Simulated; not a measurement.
Co2Si: single-point calculation (part 1 of 2)

Co2Si (Pnma, 12 atoms in the cell), computed with DFT PBE, scalar-relativistic, plane waves, PAW, spin-polarised.

The structure derives from an entry of the Crystallography Open Database. Figures and captions count atoms from 1; the log counts them from 0 in places.

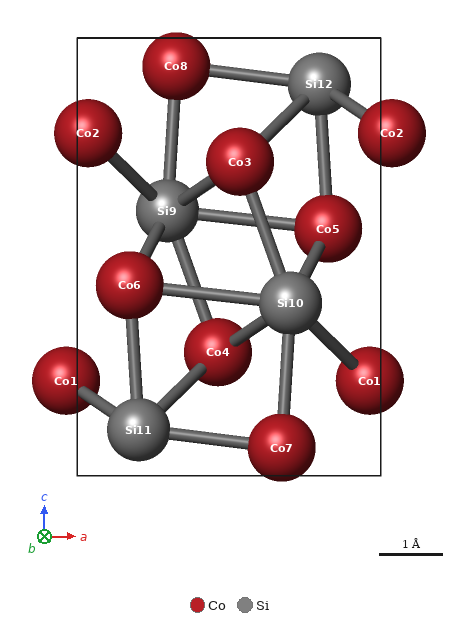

*The structure as given in the input (ball-and-stick view of the cell of the calculation, along the b axis; atoms are numbered from 1 in the order of the input).*

**The input**
```yaml
crystal:
  lattice:
    - [4.8818357025, 0.0, 0.0]
    - [0.0, 3.7112894339, 0.0]
    - [0.0, 0.0, 7.040556557]
  atoms:
    - { symbol: Co, position: [0.9636699374, 0.75, 0.2174615607], spin: 1.5 }
    - { symbol: Co, position: [0.0363300626, 0.25, 0.7825384393], spin: 1.5 }
    - { symbol: Co, position: [0.5363300626, 0.25, 0.7174615607], spin: 1.5 }
    - { symbol: Co, position: [0.4636699374, 0.75, 0.2825384393], spin: 1.5 }
    - { symbol: Co, position: [0.8266083104, 0.75, 0.5647666964], spin: -1.5 }
    - { symbol: Co, position: [0.1733916896, 0.25, 0.4352333036], spin: -1.5 }
    - { symbol: Co, position: [0.6733916896, 0.25, 0.0647666964], spin: -1.5 }
    - { symbol: Co, position: [0.3266083104, 0.75, 0.9352333036], spin: -1.5 }
    - { symbol: Si, position: [0.2973663366, 0.75, 0.6056136806] }
    - { symbol: Si, position: [0.7026336634, 0.25, 0.3943863194] }
    - { symbol: Si, position: [0.2026336634, 0.25, 0.1056136806] }
    - { symbol: Si, position: [0.7973663366, 0.75, 0.8943863194] }
basis:
  ecutwfc: 420
  ecutrho_ratio: 4
kpoints:
  mp_grid: { grid: [8, 10, 6] }
hamiltonian:
  xc: pbe
scf:
  occupations: { method: gaussian, width: 0.05 }
  lower_state_search: "off"
output:
  forces: true
  stress: true
  eigenvalues: true
  populations: true
magnetization:
  spin_polarized: true
```

Launch command:
```bash
dft run input.yaml --threads 8 --pin off --max-ram 22528MiB --backend cpu --events-out ev --progress --plain --runs-dir out
```

**Log**
```
Engine: dft, x86_64-unknown-linux-gnu
Pseudopotentials: kind: paw
Pseudopotential: Co, paw, valence charge 17, recommended cutoff 420 eV (normal), Co.paw
Pseudopotential: Si, paw, valence charge 4, recommended cutoff 420 eV (normal), Si.paw
Functional definition: PBE
  parameter kappa = 0.804
  parameter beta = 0.06672455060314922
  exchange = pbe_x(kappa = kappa, mu = beta*pi^2/3)
  correlation = pbe_c(beta = beta)
Crystal: 12 atoms, lattice volume = 127.560 Å³
Basis set: ecut = 420 eV, 2491 PW (Γ), exchange–correlation on 72×50×96 points (8 copies of the dense FFT grid, shifted against one another)
Bands: 99, of which v1, the nominal top of the filled ones, is band 76 counted from 1 (75 counted from 0)
Symmetry: 8 space group operations
Space group: Pnma (ITA 62), of the structure as read, at distance tolerance 5.0e-5 Å
Magnetic group: BNS 62.441 (UNI 539), of the structure as read, at distance tolerance 5.0e-5 Å
k-points: 120 of 480
Non-local potential: Co, projectors of the file, l = 0: 3, l = 1: 2, l = 2: 3, l = 3: 1
Non-local potential: Si, projectors of the file, l = 0: 2, l = 1: 2, l = 2: 2
PAW form: soft (Blöchl's): semilocal exchange-correlation on the pseudo side does not see the compensation charge
PAW one-centre angular grid: Co, 590 points (default); XC on 64 Gauss nodes
PAW one-centre angular grid: Si, 110 points (default); XC on 64 Gauss nodes
Initial density: superposition of atomic densities (chi_scale 0.1, normalization cell)
Starting moments: Σ|m| = 12 μB on 8 of 12 sites
Starting magnetic order: compensated ferrimagnet; no operation exchanges its spin sublattices
Initial wavefunctions: pseudopotential atomic-orbital guess
Functional: x = pbe(κ = 0.804, μ = 0.2195149727645171), c = pbe(β = 0.06672455060314922)
iter 1 solved again at ethr=2.11e-3 eV; its pass at ethr=3.10e-3 eV (dr2=3.20e0 eV) is discarded
SCF iter   1: F=—  HF=-43557.169156 eV  |F-HF|=—  |Δ(HF+E_count)|=         —  Δρ=8.20e-2 (↑8.20e-2 ↓6.08e-2)  dr2=3.17e0  dr2_m=5.36e0  M=0.893 μB ∫|m|=6.472 μB  β_m=0.30  ethr=2.11e-3  ⟨swp⟩=1.4  Hψ=113652  notcnv=0
preconditioner: auto → Kerker (q_TF=auto, 2.809 Å⁻¹)  [metal: Δε(μ)=0.002 eV  Ē_g=7.886 eV  σ=0.050 eV  W_gap=0.02  n_scr=52 (ndim 8)  ℏωp=30.8 eV  f_vac=0.000  D(μ)=8.76/eV (n_scr^D=90)]
spin=Collinear: Kerker preconditioning applied to the charge; magnetization (m = ρ↑ − ρ↓) channel mixes plain (no charge-response kernel on spin).
SCF iter   2: F=—  HF=-43557.279827 eV  |F-HF|=—  |Δ(HF+E_count)|=   1.11e-1  Δρ=7.56e-2 (↑4.36e-2 ↓7.56e-2)  dr2=2.22e0  dr2_m=3.79e0  M=0.647 μB ∫|m|=5.876 μB  β_m=0.30  ethr=2.08e-3  ⟨swp⟩=2.0  Hψ=29489  notcnv=0
SCF iter   3: F=—  HF=-43557.468089 eV  |F-HF|=—  |Δ(HF+E_count)|=   1.88e-1  Δρ=7.49e-2 (↑7.49e-2 ↓3.06e-2)  dr2=3.65e0  dr2_m=2.83e0  M=1.220 μB ∫|m|=5.429 μB  β_m=0.30  ethr=1.46e-3  ⟨swp⟩=2.0  Hψ=29571  notcnv=0  defer=3029
SCF iter   4: F=—  HF=-43557.268375 eV  |F-HF|=—  |Δ(HF+E_count)|=   2.00e-1  Δρ=4.85e-2 (↑3.47e-2 ↓4.85e-2)  dr2=3.66e-1  dr2_m=1.99e0  M=0.987 μB ∫|m|=4.947 μB  β_m=0.30  ethr=1.46e-3  ⟨swp⟩=2.3  Hψ=29529  notcnv=0  defer=3668
SCF iter   5: F=—  HF=-43557.350383 eV  |F-HF|=—  |Δ(HF+E_count)|=   8.20e-2  Δρ=3.68e-2 (↑3.41e-2 ↓3.68e-2)  dr2=2.15e-2  dr2_m=1.46e0  M=1.109 μB ∫|m|=4.577 μB  β_m=0.30  ethr=2.41e-4  ⟨swp⟩=2.0  Hψ=34720  notcnv=0  defer=3669
SCF iter   6: F=—  HF=-43557.434666 eV  |F-HF|=—  |Δ(HF+E_count)|=   8.43e-2  Δρ=3.11e-2 (↑3.11e-2 ↓3.09e-2)  dr2=1.26e-3  dr2_m=1.13e0  M=1.182 μB ∫|m|=4.204 μB  β_m=0.30  ethr=1.42e-5  ⟨swp⟩=2.0  Hψ=33909  notcnv=0  defer=3649
SCF iter   7: F=—  HF=-43557.508340 eV  |F-HF|=—  |Δ(HF+E_count)|=   7.37e-2  Δρ=2.76e-2 (↑2.73e-2 ↓2.76e-2)  dr2=1.23e-3  dr2_m=8.80e-1  M=1.256 μB ∫|m|=3.871 μB  β_m=0.30  ethr=8.26e-7  ⟨swp⟩=2.0  Hψ=40181  notcnv=0  defer=3641
SCF iter   8: F=—  HF=-43557.565165 eV  |F-HF|=—  |Δ(HF+E_count)|=   5.68e-2  Δρ=2.46e-2 (↑2.46e-2 ↓2.41e-2)  dr2=5.81e-4  dr2_m=6.93e-1  M=1.332 μB ∫|m|=3.573 μB  β_m=0.30  ethr=8.09e-7  ⟨swp⟩=2.0  Hψ=40040  notcnv=0  defer=3641
SCF iter   9: F=—  HF=-43557.609245 eV  |F-HF|=—  |Δ(HF+E_count)|=   4.41e-2  Δρ=2.17e-2 (↑2.17e-2 ↓2.16e-2)  dr2=8.12e-5  dr2_m=5.50e-1  M=1.397 μB ∫|m|=3.303 μB  β_m=0.30  ethr=3.82e-7  ⟨swp⟩=2.0  Hψ=38089  notcnv=0  defer=3639
SCF iter  10: F=—  HF=-43557.644310 eV  |F-HF|=—  |Δ(HF+E_count)|=   3.51e-2  Δρ=1.94e-2 (↑1.94e-2 ↓1.93e-2)  dr2=1.33e-4  dr2_m=4.37e-1  M=1.455 μB ∫|m|=3.064 μB  β_m=0.30  ethr=5.34e-8  ⟨swp⟩=3.1  Hψ=47042  notcnv=0  defer=3639
SCF iter  11: F=—  HF=-43557.672404 eV  |F-HF|=—  |Δ(HF+E_count)|=   2.81e-2  Δρ=1.73e-2 (↑1.72e-2 ↓1.73e-2)  dr2=1.72e-4  dr2_m=3.49e-1  M=1.507 μB ∫|m|=2.851 μB  β_m=0.30  ethr=5.34e-8  ⟨swp⟩=2.9  Hψ=43614  notcnv=0  defer=3638
SCF iter  12: F=—  HF=-43557.694974 eV  |F-HF|=—  |Δ(HF+E_count)|=   2.26e-2  Δρ=1.55e-2 (↑1.54e-2 ↓1.55e-2)  dr2=1.66e-4  dr2_m=2.78e-1  M=1.552 μB ∫|m|=2.663 μB  β_m=0.30  ethr=5.34e-8  ⟨swp⟩=2.9  Hψ=42420  notcnv=0  defer=3638
Mixer restart at iter 12: flushing history
spin-set hold released at iteration 12 (site moments contracting): the magnetisation degrees of freedom join the quasi-Newton model from the next iteration; the mixer history was flushed
SCF iter  13: F=—  HF=-43557.713183 eV  |F-HF|=—  |Δ(HF+E_count)|=   1.82e-2  Δρ=1.39e-2 (↑1.38e-2 ↓1.39e-2)  dr2=1.61e-5  dr2_m=2.24e-1  M=1.596 μB ∫|m|=2.496 μB  β_m=0.25  ethr=5.34e-8  ⟨swp⟩=2.6  Hψ=40226  notcnv=0  defer=3636
SCF iter  14: F=—  HF=-43557.761517 eV  |F-HF|=—  |Δ(HF+E_count)|=   4.83e-2  Δρ=9.25e-3 (↑9.25e-3 ↓8.43e-3)  dr2=2.34e-3  dr2_m=9.07e-2  M=1.763 μB ∫|m|=2.233 μB  β_m=0.55  ethr=1.06e-8  ⟨swp⟩=3.9  Hψ=67649  notcnv=0  defer=3634
SCF iter  15: F=—  HF=-43557.801133 eV  |F-HF|=—  |Δ(HF+E_count)|=   3.96e-2  Δρ=4.74e-3 (↑4.38e-3 ↓4.74e-3)  dr2=7.68e-2  dr2_m=2.77e-3  M=2.069 μB ∫|m|=2.590 μB  β_m=0.45  ethr=1.06e-8  ⟨swp⟩=4.3  Hψ=71576  notcnv=0  defer=3641
SCF iter  16: F=—  HF=-43557.798377 eV  |F-HF|=—  |Δ(HF+E_count)|=   2.76e-3  Δρ=1.86e-3 (↑1.86e-3 ↓1.09e-3)  dr2=1.31e-3  dr2_m=2.09e-3  M=2.090 μB ∫|m|=2.622 μB  β_m=0.66  ethr=1.06e-8  ⟨swp⟩=3.0  Hψ=53174  notcnv=0  defer=3636
SCF iter  17: F=—  HF=-43557.799110 eV  |F-HF|=—  |Δ(HF+E_count)|=   7.32e-4  Δρ=1.66e-3 (↑9.04e-4 ↓1.66e-3)  dr2=2.52e-3  dr2_m=1.27e-3  M=2.124 μB ∫|m|=2.666 μB  β_m=0.83  ethr=1.06e-8  ⟨swp⟩=3.0  Hψ=48818  notcnv=0  defer=3636
SCF iter  18: F=—  HF=-43557.799605 eV  |F-HF|=—  |Δ(HF+E_count)|=   4.96e-4  Δρ=9.50e-4 (↑8.00e-4 ↓9.50e-4)  dr2=1.49e-3  dr2_m=4.77e-4  M=2.201 μB ∫|m|=2.770 μB  β_m=0.92  ethr=1.06e-8  ⟨swp⟩=3.1  Hψ=48383  notcnv=0  defer=3636
SCF iter  19: F=—  HF=-43557.799960 eV  |F-HF|=—  |Δ(HF+E_count)|=   3.54e-4  Δρ=1.36e-3 (↑8.66e-4 ↓1.36e-3)  dr2=4.82e-3  dr2_m=1.55e-4  M=2.248 μB ∫|m|=2.834 μB  β_m=0.86  ethr=1.06e-8  ⟨swp⟩=2.5  Hψ=42630  notcnv=0  defer=3630  recentre
SCF iter  20: F=—  HF=-43557.799801 eV  |F-HF|=—  |Δ(HF+E_count)|=   1.59e-4  Δρ=3.51e-4 (↑3.51e-4 ↓2.23e-4)  dr2=2.08e-4  dr2_m=3.14e-5  M=2.281 μB ∫|m|=2.877 μB  β_m=0.93  ethr=1.06e-8  ⟨swp⟩=2.6  Hψ=42970  notcnv=0  defer=3630
SCF iter  21: F=—  HF=-43557.799835 eV  |F-HF|=—  |Δ(HF+E_count)|=   3.44e-5  Δρ=3.88e-4 (↑3.88e-4 ↓3.85e-4)  dr2=6.02e-4  dr2_m=1.36e-6  M=2.303 μB ∫|m|=2.907 μB  β_m=0.87  ethr=1.06e-8  ⟨swp⟩=2.0  Hψ=37426  notcnv=0  defer=3630  recentre
SCF iter  22: F=—  HF=-43557.799809 eV  |F-HF|=—  |Δ(HF+E_count)|=   2.61e-5  Δρ=8.66e-5 (↑4.26e-5 ↓8.66e-5)  dr2=1.65e-5  dr2_m=7.68e-7  M=2.304 μB ∫|m|=2.909 μB  β_m=0.93  ethr=1.06e-8  ⟨swp⟩=2.0  Hψ=37979  notcnv=0  defer=3630
SCF iter  23: F=—  HF=-43557.799803 eV  |F-HF|=—  |Δ(HF+E_count)|=   6.03e-6  Δρ=6.29e-5 (↑5.13e-5 ↓6.29e-5)  dr2=1.35e-5  dr2_m=7.97e-8  M=2.305 μB ∫|m|=2.911 μB  β_m=0.97  ethr=1.06e-8  ⟨swp⟩=1.1  Hψ=20075  notcnv=0  defer=3630
SCF iter  24: F=—  HF=-43557.799802 eV  |F-HF|=—  |Δ(HF+E_count)|=   4.86e-7  Δρ=8.54e-6 (↑8.54e-6 ↓7.24e-6)  dr2=2.00e-7  dr2_m=1.09e-8  M=2.305 μB ∫|m|=2.911 μB  β_m=0.98  ethr=8.87e-9  ⟨swp⟩=1.0  Hψ=20089  notcnv=0  defer=3630
iter 25 met the thresholds in force, and the SCF goes on: an eigenvalue changes by 0.70 meV, over its tolerance of 0.50 meV (output.eigenvalues, Limitations)
SCF iter  25: F=-43557.799802 eV  HF=-43557.799802 eV  |F-HF|=5.26e-8  |Δ(HF+E_count)|=   2.06e-8  Δρ=4.32e-6 (↑4.32e-6 ↓4.12e-6)  dr2=5.37e-8  dr2_m=1.51e-9  M=2.305 μB ∫|m|=2.911 μB  β_m=0.89  ethr=6.58e-11  ⟨swp⟩=8.9  Hψ=97857  notcnv=0
iter 26 met the thresholds in force, and the SCF goes on: an eigenvalue changes by 0.80 meV, over its tolerance of 0.50 meV (output.eigenvalues, Limitations)
SCF iter  26: F=-43557.799802 eV  HF=-43557.799802 eV  |F-HF|=6.79e-8  |Δ(HF+E_count)|=   2.38e-9  Δρ=4.99e-6 (↑4.99e-6 ↓3.99e-6)  dr2=7.11e-8  dr2_m=7.40e-10  M=2.305 μB ∫|m|=2.910 μB  β_m=1.00  ethr=3.53e-11  ⟨swp⟩=2.0  Hψ=63085  notcnv=0
Mixer restart at iter 26: flushing history
SCF iter  27: F=-43557.799784 eV  HF=-43557.799803 eV  |F-HF|=1.91e-5  |Δ(HF+E_count)|=   9.68e-7  Δρ=7.57e-5 (↑6.35e-5 ↓7.57e-5)  dr2=2.07e-5  dr2_m=5.09e-8  M=2.305 μB ∫|m|=2.910 μB  β_m=1.00  ethr=3.53e-11  ⟨swp⟩=2.9  Hψ=39284  notcnv=0  κ⁻¹=1.0e0(r=1)
SCF iter  28: F=-43557.799802 eV  HF=-43557.799802 eV  |F-HF|=4.44e-7  |Δ(HF+E_count)|=   9.20e-7  Δρ=1.16e-5 (↑1.15e-5 ↓1.16e-5)  dr2=4.89e-7  dr2_m=2.42e-10  M=2.305 μB ∫|m|=2.910 μB  β_m=1.00  ethr=3.53e-11  ⟨swp⟩=2.7  Hψ=38779  notcnv=0  κ⁻¹=5.8e-3(r=2)
SCF iter  29: F=-43557.799802 eV  HF=-43557.799802 eV  |F-HF|=7.71e-10  |Δ(HF+E_count)|=   5.26e-8  Δρ=8.73e-7 (↑4.20e-7 ↓8.73e-7)  dr2=1.46e-9  dr2_m=1.04e-10  M=2.305 μB ∫|m|=2.910 μB  ethr=3.53e-11  ⟨swp⟩=1.9  Hψ=64189  notcnv=0
WARN: the starting moments were not kept: 4 of 8 ended reversed and 4 kept their direction, counting a site from 0.1 of the cell's largest site moment. The largest reversed, site 6 (counted from 0, in the order of the report's site_moments_mub), started with -1.5 μB and closes at +2.4e-1 μB in its sphere. The starting moments cancel, and the net magnetisation is 2.4e0 μB in size, over 0.1 of its absolute magnetisation of 2.9e0 μB. The SCF closed on another magnetic arrangement than the starting moments describe; that does not show which of the two is lower. To try another start: change the starting moments (crystal.atoms[].spin, magnetization.per_species, magnetization.initial_magnetization, or on a non-collinear deck that types none of these the spinor_matrix: blocks that start its atoms; where the total moment is fixed, keep their sum and leave initial_magnetization as it is; typed ones take the place of any that the run laid by itself, positive ones on a crystal's lanthanoids without a Hubbard term where scf.initial_density.shell_occupations: [] is typed); see also scf.mixing.spin_hold.
SCF 1 converged in 29 iterations: F = -43557.799802 eV  dr2 = 1.46e-9
  greatest PAW one-centre occupation: 1.000 electrons in one spin orbital (limit 2), on the Co atom at site 3 (counted from 0), in its partial waves of l = 1
```

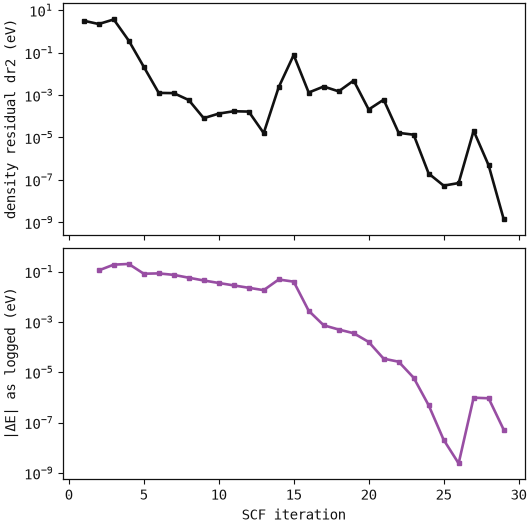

*Convergence of the self-consistent field: density residual dr2 and size of the energy change against the SCF iteration.*

The residual falls unevenly and jumps up by a factor of two or more 5 times on the way down.

```
SCF converged after 29 iterations
an eigenvalue changed by more than its tolerance at an iteration that met the thresholds in force, so the SCF went on 2 times, its first undamped step at iteration 26: the last check found none over its tolerance
Magnetization: 2.3051 μB (77.1526 up, 74.8474 down)
Absolute magnetization: 2.9113 μB (∫|ρ↑−ρ↓|, with the PAW one-centre terms)
Spin contamination: 0.0480 ħ² per cell (⟨S²⟩ above its minimum at these occupations)
Per-site moments (μB) at R_I (Å): [(0.41088398518215247, 0.9607302244470227), (0.4108839851821522, 0.9607302244470227), (0.41088398518215313, 0.9607302244470227), (0.41088398518215247, 0.9607302244470227), (0.23588810094831594, 0.9450381166328303), (0.23588810094831614, 0.9450381166328302), (0.23588810094831625, 0.9450381166328302), (0.23588810094831578, 0.9450381166328302), (-0.020957886702948493, 0.9450381166328302), (-0.020957886702948677, 0.9450381166328303), (-0.020957886702948778, 0.9450381166328302), (-0.020957886702948892, 0.9450381166328302)]
Free energy (F): -43557.799802 eV
Harris-Foulkes:  -43557.799802 eV  (|F-HF|=7.71e-10)
Internal energy: -43557.788159 eV  (E = F + TS)
```

Run time: the PBE single point behind this (12 atoms in its input) needed 24 s of wall time on 8 threads of AMD EPYC 9R45 (Zen 5), with a peak memory of 2.4 GiB. The host was shared with other jobs. The program was a development build.
